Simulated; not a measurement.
Run report: FeSi₂, single-point calculation

The run: single-point calculation of FeSi₂ (P4/mmm, 3 atoms in the cell). Method and program: DFT, PBE, plane waves, PAW, spin-polarised.

The structure derives from an entry of the Crystallography Open Database. Figures and captions count atoms from 1; the log counts them from 0 in places.

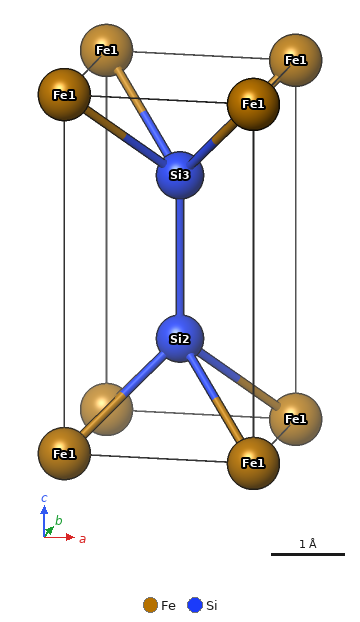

Figure 1. The structure (ball-and-stick view of the cell of the calculation, seen slightly off an axis; atoms are numbered from 1 in the order of the input). Near neighbours in the crystal (not all of them lie inside the picture): Fe has 8 Si at 2.36 Å; Si has 4 Fe at 2.36 Å and 1 Si at 2.33 Å.

### Key numbers

```csv
quantity,value
outcome,converged
space group (tolerance 0.01 Å),P4/mmm (123)
electrons treated,24
free energy,−5753.2370 eV
Fermi energy,14.436 eV
net moment of the cell,0.00 μB
integrated absolute moment,0.00 μB
pressure,3.13 GPa
largest force (length of the vector),0.033 eV/Å
hardware,"4 threads of AMD EPYC (Zen 3), 32 GiB of memory available, shared host"
wall time,44 s (CPU time 2.8 min)
peak memory,1 GiB
```

### Notes

Settings chosen away from the usual ones: crystal.symmetry = {"detect": false}, scf.occupations.width = null, scf.occupations.method = "tetrahedron_uncorrected". Warnings of the run: some starting moments were not kept.

### The input
```yaml
crystal:
  lattice:
    - [2.686408738315, -9.700601584952e-36, 0.0]
    - [-9.700601584952e-36, 2.686408738315, 0.0]
    - [0.0, 0.0, 5.1188118576]
  atoms:
    - { symbol: Fe, position: [-1.308051027262e-36, 3.737288649321e-37, 2.819037737619e-20], spin: 2.5 }
    - { symbol: Si, position: [0.5, 0.5, 0.2727972628923] }
    - { symbol: Si, position: [0.5, 0.5, 0.7272027371077] }
  symmetry: { detect: false }
basis:
  ecutwfc: 420
  ecutrho_ratio: 4
kpoints:
  mp_grid: { grid: [12, 12, 8] }
hamiltonian:
  xc: pbe
scf:
  occupations: { method: tetrahedron_uncorrected }
output:
  forces: true
  stress: true
  write_density: true
  write_potential: true
  elf: true
  volumetric_format: npy
magnetization:
  spin_polarized: true
```

Launched with:
```bash
dft run input.yaml --threads 4 --pin off --max-ram 9216MiB --backend cpu --events-out ev --progress --plain --runs-dir out
```

### Output
```
Engine: dft, x86_64-unknown-linux-gnu
Pseudopotentials: kind: paw
Pseudopotential: Fe, paw, valence charge 16, recommended cutoff 420 eV (normal), Fe.paw
Pseudopotential: Si, paw, valence charge 4, recommended cutoff 420 eV (normal), Si.paw
Functional definition: PBE
  parameter kappa = 0.804
  parameter beta = 0.06672455060314922
  exchange = pbe_x(kappa = kappa, mu = beta*pi^2/3)
  correlation = pbe_c(beta = beta)
Crystal: 3 atoms, lattice volume = 36.941 Å³
Basis set: ecut = 420 eV, 741 PW (Γ), exchange–correlation on 36×36×72 points (8 copies of the dense FFT grid, shifted against one another)
Bands: 18, of which v1, the nominal top of the filled ones, is band 12 counted from 1 (11 counted from 0)
Symmetry: 1 space group operations
k-points: 580 of 1152 (time reversal used)
Non-local potential: Fe, projectors of the file, l = 0: 3, l = 1: 2, l = 2: 3, l = 3: 1
Non-local potential: Si, projectors of the file, l = 0: 2, l = 1: 2, l = 2: 2
PAW form: soft (Blöchl's): semilocal exchange-correlation on the pseudo side does not see the compensation charge
PAW one-centre angular grid: Fe, 590 points (default); XC on 64 Gauss nodes
PAW one-centre angular grid: Si, 110 points (default); XC on 64 Gauss nodes
Initial density: superposition of atomic densities (chi_scale 0.1, normalization cell)
Starting moments: Σ|m| = 2.5 μB on 1 of 3 sites
Initial wavefunctions: pseudopotential atomic-orbital guess
Functional: x = pbe(κ = 0.804, μ = 0.2195149727645171), c = pbe(β = 0.06672455060314922)
SCF iter   1: F=—  HF=-5753.939915 eV  |F-HF|=—  |Δ(HF+E_count)|=         —  Δρ=1.32e-1 (↑4.84e-2 ↓1.32e-1)  dr2=9.63e0  dr2_m=2.40e0  M=0.855 μB ∫|m|=1.154 μB  β_m=0.30  ethr=3.10e-3  ⟨swp⟩=6.2  Hψ=108732  notcnv=0
preconditioner: auto → none  [metal: no gap  n_scr=8 (ndim 8)  ℏωp=24.4 eV  f_vac=0.000  sad-step TF]
SCF iter   2: F=—  HF=-5753.382082 eV  |F-HF|=—  |Δ(HF+E_count)|=   5.58e-1  Δρ=9.62e-2 (↑9.62e-2 ↓4.80e-2)  dr2=1.90e0  dr2_m=1.47e0  M=0.742 μB ∫|m|=1.128 μB  β_m=0.30  ethr=3.10e-3  ⟨swp⟩=3.2  Hψ=48780  notcnv=0  defer=1496
SCF iter   3: F=—  HF=-5752.969174 eV  |F-HF|=—  |Δ(HF+E_count)|=   4.13e-1  Δρ=6.88e-2 (↑6.88e-2 ↓5.10e-2)  dr2=2.53e-1  dr2_m=1.14e0  M=0.541 μB ∫|m|=0.980 μB  β_m=0.30  ethr=3.10e-3  ⟨swp⟩=2.8  Hψ=44143  notcnv=0  defer=1504
SCF iter   4: F=—  HF=-5753.010769 eV  |F-HF|=—  |Δ(HF+E_count)|=   4.16e-2  Δρ=5.13e-2 (↑5.13e-2 ↓4.90e-2)  dr2=5.33e-2  dr2_m=8.31e-1  M=0.425 μB ∫|m|=0.849 μB  β_m=0.30  ethr=1.06e-3  ⟨swp⟩=2.7  Hψ=34120  notcnv=0  defer=1522
SCF iter   5: F=—  HF=-5753.069679 eV  |F-HF|=—  |Δ(HF+E_count)|=   5.89e-2  Δρ=4.39e-2 (↑4.39e-2 ↓4.12e-2)  dr2=5.52e-3  dr2_m=6.12e-1  M=0.333 μB ∫|m|=0.729 μB  β_m=0.30  ethr=2.22e-4  ⟨swp⟩=2.3  Hψ=35147  notcnv=0  defer=1522
SCF iter   6: F=—  HF=-5753.122141 eV  |F-HF|=—  |Δ(HF+E_count)|=   5.25e-2  Δρ=3.60e-2 (↑3.60e-2 ↓3.53e-2)  dr2=8.95e-4  dr2_m=4.29e-1  M=0.276 μB ∫|m|=0.632 μB  β_m=0.30  ethr=2.30e-5  ⟨swp⟩=2.3  Hψ=32954  notcnv=0  defer=1534
SCF iter   7: F=—  HF=-5753.157838 eV  |F-HF|=—  |Δ(HF+E_count)|=   3.57e-2  Δρ=2.93e-2 (↑2.93e-2 ↓2.91e-2)  dr2=1.81e-4  dr2_m=2.89e-1  M=0.242 μB ∫|m|=0.557 μB  β_m=0.30  ethr=3.73e-6  ⟨swp⟩=2.7  Hψ=41152  notcnv=0  defer=1544
SCF iter   8: F=—  HF=-5753.181679 eV  |F-HF|=—  |Δ(HF+E_count)|=   2.38e-2  Δρ=2.41e-2 (↑2.41e-2 ↓2.38e-2)  dr2=1.29e-4  dr2_m=1.95e-1  M=0.215 μB ∫|m|=0.493 μB  β_m=0.30  ethr=7.56e-7  ⟨swp⟩=3.0  Hψ=48303  notcnv=0  defer=1537
Mixer restart at iter 8: flushing history
spin-set hold released at iteration 8 (site moments contracting): the magnetisation degrees of freedom join the quasi-Newton model from the next iteration; the mixer history was flushed
SCF iter   9: F=—  HF=-5753.197698 eV  |F-HF|=—  |Δ(HF+E_count)|=   1.60e-2  Δρ=1.98e-2 (↑1.97e-2 ↓1.98e-2)  dr2=1.12e-4  dr2_m=1.32e-1  M=0.195 μB ∫|m|=0.440 μB  β_m=0.47  ethr=5.37e-7  ⟨swp⟩=3.1  Hψ=46602  notcnv=0  defer=1540
SCF iter  10: F=—  HF=-5753.231622 eV  |F-HF|=—  |Δ(HF+E_count)|=   3.39e-2  Δρ=9.89e-3 (↑9.89e-3 ↓3.34e-3)  dr2=1.74e-2  dr2_m=1.46e-2  M=0.121 μB ∫|m|=0.242 μB  β_m=0.43  ethr=4.67e-7  ⟨swp⟩=3.8  Hψ=57047  notcnv=0  defer=1540
SCF iter  11: F=—  HF=-5753.234083 eV  |F-HF|=—  |Δ(HF+E_count)|=   2.46e-3  Δρ=2.97e-3 (↑1.31e-3 ↓2.97e-3)  dr2=2.33e-3  dr2_m=1.18e-3  M=0.086 μB ∫|m|=0.161 μB  β_m=0.55  ethr=4.67e-7  ⟨swp⟩=3.7  Hψ=54335  notcnv=0  defer=1552
SCF iter  12: F=—  HF=-5753.235142 eV  |F-HF|=—  |Δ(HF+E_count)|=   1.06e-3  Δρ=1.61e-3 (↑1.12e-3 ↓1.61e-3)  dr2=8.24e-5  dr2_m=6.15e-4  M=0.073 μB ∫|m|=0.129 μB  β_m=0.77  ethr=4.67e-7  ⟨swp⟩=3.0  Hψ=45295  notcnv=0  defer=1529
SCF iter  13: F=—  HF=-5753.236507 eV  |F-HF|=—  |Δ(HF+E_count)|=   1.36e-3  Δρ=9.77e-4 (↑6.32e-4 ↓9.77e-4)  dr2=8.05e-5  dr2_m=2.14e-4  M=0.043 μB ∫|m|=0.067 μB  β_m=0.89  ethr=3.43e-7  ⟨swp⟩=3.1  Hψ=48150  notcnv=0  defer=1533
SCF iter  14: F=—  HF=-5753.236969 eV  |F-HF|=—  |Δ(HF+E_count)|=   4.62e-4  Δρ=4.87e-4 (↑4.87e-4 ↓3.62e-4)  dr2=1.44e-4  dr2_m=4.75e-5  M=0.017 μB ∫|m|=0.022 μB  β_m=0.89  ethr=3.35e-7  ⟨swp⟩=3.1  Hψ=47459  notcnv=0  defer=1522
SCF iter  15: F=—  HF=-5753.237027 eV  |F-HF|=—  |Δ(HF+E_count)|=   5.84e-5  Δρ=4.10e-4 (↑4.10e-4 ↓2.79e-4)  dr2=9.13e-5  dr2_m=1.59e-5  M=-0.002 μB ∫|m|=0.006 μB  β_m=0.78  ethr=3.35e-7  ⟨swp⟩=3.1  Hψ=44748  notcnv=0  defer=1512
SCF iter  16: F=—  HF=-5753.237023 eV  |F-HF|=—  |Δ(HF+E_count)|=   4.08e-6  Δρ=1.14e-4 (↑8.32e-5 ↓1.14e-4)  dr2=4.39e-6  dr2_m=3.07e-6  M=-0.004 μB ∫|m|=0.006 μB  β_m=0.88  ethr=3.35e-7  ⟨swp⟩=2.5  Hψ=33575  notcnv=0  defer=1502
SCF iter  17: F=—  HF=-5753.237035 eV  |F-HF|=—  |Δ(HF+E_count)|=   1.20e-5  Δρ=6.79e-5 (↑6.39e-5 ↓6.79e-5)  dr2=2.93e-5  dr2_m=4.07e-8  M=-0.000 μB ∫|m|=0.000 μB  β_m=0.88  ethr=1.83e-8  ⟨swp⟩=3.8  Hψ=51842  notcnv=0  defer=1502
SCF iter  18: F=—  HF=-5753.237029 eV  |F-HF|=—  |Δ(HF+E_count)|=   5.88e-6  Δρ=7.45e-5 (↑6.33e-5 ↓7.45e-5)  dr2=7.56e-6  dr2_m=3.30e-8  M=0.001 μB ∫|m|=0.001 μB  β_m=0.71  ethr=1.83e-8  ⟨swp⟩=3.6  Hψ=40373  notcnv=0  defer=1498
iter 19 did not close the SCF: its close was put off for a magnetic moment that had not settled (scf_convergence_deferred on its scf_iter line)
SCF iter  19: F=-5753.237028 eV  HF=-5753.237029 eV  |F-HF|=7.13e-8  |Δ(HF+E_count)|=   7.49e-7  Δρ=1.45e-5 (↑3.03e-6 ↓1.45e-5)  dr2=8.44e-8  dr2_m=1.59e-8  M=0.000 μB ∫|m|=0.001 μB  β_m=0.79  ethr=4.17e-10  ⟨swp⟩=11.2  Hψ=148903  notcnv=0
iter 20 did not close the SCF: its close was put off for a magnetic moment that had not settled (scf_convergence_deferred on its scf_iter line)
SCF iter  20: F=-5753.237029 eV  HF=-5753.237029 eV  |F-HF|=2.61e-10  |Δ(HF+E_count)|=   2.12e-8  Δρ=2.31e-6 (↑1.78e-6 ↓2.31e-6)  dr2=1.09e-9  dr2_m=1.13e-9  M=0.000 μB ∫|m|=0.000 μB  β_m=0.89  ethr=3.52e-10  ⟨swp⟩=6.0  Hψ=122508  notcnv=0
iter 21 did not close the SCF: its close was put off for a magnetic moment that had not settled (scf_convergence_deferred on its scf_iter line)
SCF iter  21: F=-5753.237029 eV  HF=-5753.237029 eV  |F-HF|=3.64e-11  |Δ(HF+E_count)|=   1.08e-9  Δρ=7.23e-7 (↑7.23e-7 ↓4.58e-7)  dr2=1.68e-10  dr2_m=8.29e-11  M=-0.000 μB ∫|m|=0.000 μB  β_m=0.95  ethr=4.55e-12  ⟨swp⟩=4.9  Hψ=109544  notcnv=0
SCF iter  22: F=-5753.237029 eV  HF=-5753.237029 eV  |F-HF|=0.00e0  |Δ(HF+E_count)|=  2.56e-10  Δρ=1.94e-7 (↑9.49e-8 ↓1.94e-7)  dr2=3.87e-12  dr2_m=6.81e-12  M=-0.000 μB ∫|m|=0.000 μB  ethr=1.00e-12  ⟨swp⟩=4.1  Hψ=99718  notcnv=0
SCF 1 converged in 22 iterations: F = -5753.237029 eV  dr2 = 3.87e-12
  greatest PAW one-centre occupation: 1.000 electrons in one spin orbital (limit 2), on the Fe atom at site 0 (counted from 0), in its partial waves of l = 0
```

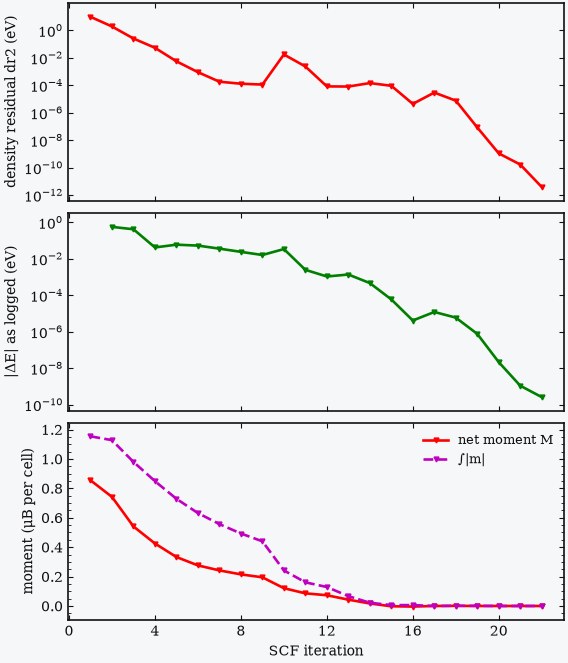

Figure 2. Convergence of the self-consistent field: density residual dr2, size of the energy change and magnetic moment against the SCF iteration. The residual falls unevenly and jumps up by a factor of two or more 2 times on the way down. The net moment goes from 0.9 to 0.0 μB per cell, and ∫|m| falls to zero.

```
WARN: the starting moments were not kept: the SCF closed with an absolute magnetisation of 1.1e-5 μB, where they sum to 2.5 μB in size (1 site). That is at most 0.1 of that sum. Measured as dr2_m measures the in/out step, that magnetisation stands 1.9e-10 eV from none, at or under the dr2_threshold of 1.0e-7 eV: it is no larger than a step whose dr2_m would equal this threshold. The system may hold no moment; this SCF shows only that its start led to no more than that. To try another start: raise the starting moments (crystal.atoms[].spin, magnetization.per_species, magnetization.initial_magnetization, or on a non-collinear deck that types none of these the spinor_matrix: blocks that start its atoms; where the total moment is fixed, keep their sum and leave initial_magnetization as it is; typed ones take the place of any that the run laid by itself, positive ones on a crystal's lanthanoids without a Hubbard term where scf.initial_density.shell_occupations: [] is typed) or, if the notice of its spin-set hold's release reads "site moments contracting" or "site moments show no strong build", lengthen the hold (scf.mixing.spin_hold: { on: { confirm: 4 } }). Each may lead to a state that holds a moment. A second SCF, from the converged charge density, with the starting moments and any scf.initial_density.shell_occupations laid on it anew, would have followed, and was not run: the deck does not ask for one (magnetization.retry_lost_moments is false, the default). To let it run, set magnetization.retry_lost_moments: true and run the deck again, where that key's refused combinations let it; where memory then withholds it, that run's warning says so.
SCF converged after 22 iterations
Magnetization: -0.0000 μB (12.0000 up, 12.0000 down)
Absolute magnetization: 0.0000 μB (∫|ρ↑−ρ↓|, with the PAW one-centre terms)
Spin contamination: 0.0000 ħ² per cell (⟨S²⟩ above its minimum at these occupations)
Per-site moments (μB) at R_I (Å): [(-9.318973893829154e-6, 0.9725139532864132), (3.337485654033344e-7, 0.9594816534485081), (3.3401528166829905e-7, 0.9594816534485081)]
Free energy (F): -5753.237029 eV
Harris-Foulkes:  -5753.237029 eV  (|F-HF|=0.00e0)
Internal energy: -5753.237029 eV  (E = F + TS)
E sigma→0 (E₀):  -5753.237029 eV
Fermi energy:    14.436399 eV
--- Per-component energies (eV) ---
  E_band       = -222.910086
  E_kinetic    = 447.612842
  E_local      = -3504.896328  (includes V_loc(G=0)·N_el)
  E_nonlocal   = 262.649587
  E_hartree    = 1562.906244
  E_xc         = -234.046479
  E_vxc        = -253.228485  (∫ρ·V_xc dr)
  E_paw        = -2389.799413  (= ΣΔE_a)
  E_vpaw       = -300.861137  (= ΣTr[D̂ρ^β])
  E_aug_tail   = 0.000809  (compensation charges beyond the density's cutoff)
  E_ewald      = -1897.664291
  E_smearing   = -0.000000  (= −TS)
  E_closure    = 0.000000  (closes the sum)
  Σ components = -5753.237029   (vs F -5753.237029, Δ=0.00e0)
--- Forces (eV/Å), atoms counted from 1 ---
  atom   1  Fe     0.00000000     0.00000000     0.00000021
  atom   2  Si     0.00000000    -0.00000000    -0.03300628
  atom   3  Si    -0.00000000     0.00000000     0.03300601
  max |Σ_I F_I| component: 5.99e-8 eV/Å
--- Stress (GPa, compression-positive) ---
        3.306189      -0.000000       0.000000
       -0.000000       3.306189      -0.000000
        0.000000      -0.000000       2.782927
  P = ⅓ Tr σ = 3.1318 GPa (31.318 kbar)
--- Band table (eV; the first three rows and the last of 1160) ---
  k-point 0 ↑: bands = ["-72.7012", "-38.8104", "-38.8104", "-38.7095", "0.3821", "5.1727", "6.3753", "10.8550", "12.7107", "12.8779", "12.8779", "13.7502", "18.8826", "18.8826", "20.8889", "21.4551", "22.3055", "22.4795"]
  k-point 1 ↑: bands = ["-72.7012", "-38.8104", "-38.8104", "-38.7095", "0.4700", "4.4465", "7.1936", "10.8578", "12.6706", "12.8709", "12.8709", "13.7503", "18.9848", "18.9848", "19.8761", "21.2722", "22.6784", "23.0542"]
  k-point 2 ↑: bands = ["-72.7012", "-38.8104", "-38.8104", "-38.7095", "0.7325", "3.4461", "8.4431", "10.8647", "12.5253", "12.8542", "12.8542", "13.7505", "18.4404", "19.2808", "19.2808", "20.9673", "22.3525", "22.3525"]
  k-point 579 ↓: bands = ["-72.6768", "-38.9284", "-38.9284", "-38.6806", "6.9679", "9.0709", "9.0709", "9.6879", "11.0871", "11.0871", "12.5950", "14.6077", "14.7124", "14.7124", "15.5161", "17.1880", "18.2974", "18.4855"]
```

### File rho_z.tsv
```
# z_ang	rho[e/angstrom^3]	rho_spin[e/angstrom^3]
# format = dft-planar-average/11
# lattice	2.686408738	-0.000000000	0.000000000
# lattice	-0.000000000	2.686408738	0.000000000
# lattice	0.000000000	0.000000000	5.118811858
# sites	3
# site	26	-0.000000000	0.000000000	0.000000000
# site	14	1.343204369	1.343204369	1.396397864
# site	14	1.343204369	1.343204369	3.722413994
0.000000	2.736446e0	-2.716682e-6
0.142189	2.461279e0	-2.105351e-6
0.284378	1.824886e0	-9.968454e-7
0.426568	1.184395e0	-3.032656e-7
0.568757	7.489515e-1	-4.300044e-8
0.710946	5.266554e-1	5.796313e-8
0.853135	4.367600e-1	1.042859e-7
0.995325	3.924587e-1	1.175059e-7
1.137514	3.563324e-1	1.136838e-7
1.279703	3.237539e-1	9.642089e-8
1.421892	2.939798e-1	7.123026e-8
1.564081	2.704297e-1	4.265314e-8
1.706271	2.547355e-1	1.828458e-8
1.848460	2.462094e-1	2.005514e-9
1.990649	2.394713e-1	-5.747798e-9
2.132838	2.306839e-1	-9.680526e-9
2.275027	2.198316e-1	-1.247530e-8
2.417217	2.112336e-1	-1.527187e-8
2.559406	2.078549e-1	-1.620981e-8
2.701595	2.112336e-1	-1.520388e-8
2.843784	2.198315e-1	-1.234974e-8
2.985974	2.306839e-1	-9.510152e-9
3.128163	2.394712e-1	-5.548055e-9
3.270352	2.462094e-1	2.206160e-9
3.412541	2.547355e-1	1.844544e-8
3.554730	2.704297e-1	4.273801e-8
3.696920	2.939798e-1	7.121606e-8
3.839109	3.237539e-1	9.630469e-8
3.981298	3.563324e-1	1.135044e-7
4.123487	3.924587e-1	1.173314e-7
4.265677	4.367601e-1	1.041457e-7
4.407866	5.266554e-1	5.780935e-8
4.550055	7.489515e-1	-4.321445e-8
4.692244	1.184395e0	-3.035054e-7
4.834433	1.824886e0	-9.970490e-7
4.976623	2.461279e0	-2.105476e-6
```

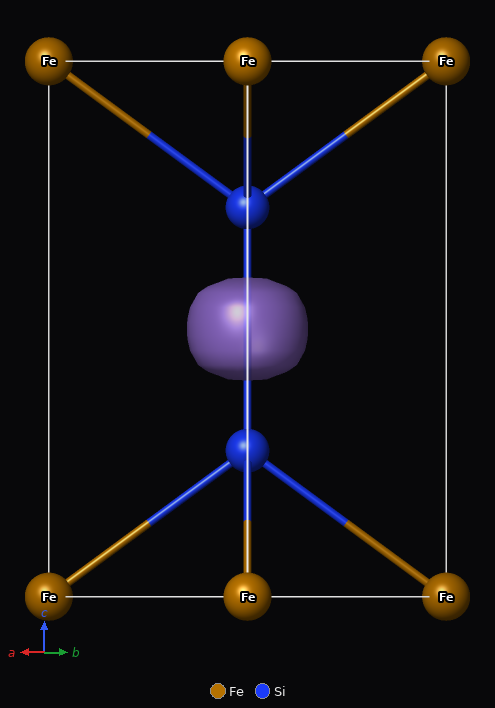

Figure 3. Isosurface of the ELF at 0.85 (purple), seen along [110]. Core shells and regions of very low density are left out. Sticks mark near contacts. The outline is the cell set on symmetry axes. The ELF exceeds this value in one region between bonded Si–Si atoms (shared pairs), counted in one cell of 3 atoms. Fe–Si (2.36 Å): the ELF is about 0.45 at the midpoint. The fields are those of the smooth PAW valence density.

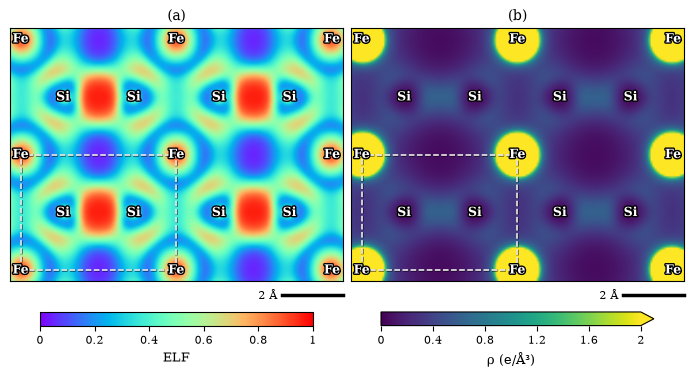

Figure 4. (a) electron localisation function; (b) valence charge density (pseudo) on the (110) plane of the conventional cell. The section cuts through Fe and Si sites. Fe–Si (2.36 Å): the density is about 0.46 e/Å³ at the midpoint; the ELF is about 0.45 at the midpoint. Away from the nuclei the density in this plane falls to 0.06 e/Å³ at its lowest. The strong features right at Fe lie inside the PAW spheres (semicore, d or f shells) and say nothing about bonding.
